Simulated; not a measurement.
# Zone-centre vibrations of BeSe

BeSe in the cubic space group F4̄3m, with a = 5.178 Å. Zone-centre modes computed with PBE by density-functional perturbation theory on 4 × 4 × 4 wavevectors (a plane-wave cutoff of 420 eV and 8 × 8 × 8 k-points), at the computed lattice constants. Each line is drawn with a width of 10 cm⁻¹, chosen for the plot; the lines are those of transverse modes, and the longitudinal ones of polar modes lie higher.

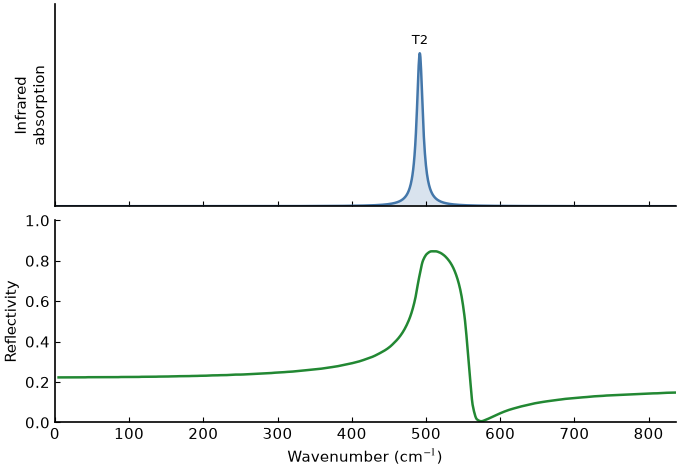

With two atoms in the primitive cell there are 3 optical modes. The two transverse ones lie at 491.7 cm⁻¹; the longitudinal one is lifted by its electric field. The vibrations raise the dielectric constant from 6.00 (electrons alone) to 7.79. By the Lyddane–Sachs–Teller relation the longitudinal partner of the single infrared mode then lies at 560 cm⁻¹. More than 80 % of the light is reflected from about 495 to 530 cm⁻¹: the reststrahlen band. The reflectivity treats each mode as an oscillator whose damping is assumed to be 2 % of its frequency.

The run (DFPT phonons, PBE, BeSe, 2 atoms, k-mesh 8×8×8, cutoff 420 eV, q-mesh 4×4×4) took 2.4 min on 2 threads of Arm Neoverse V2, shared host.
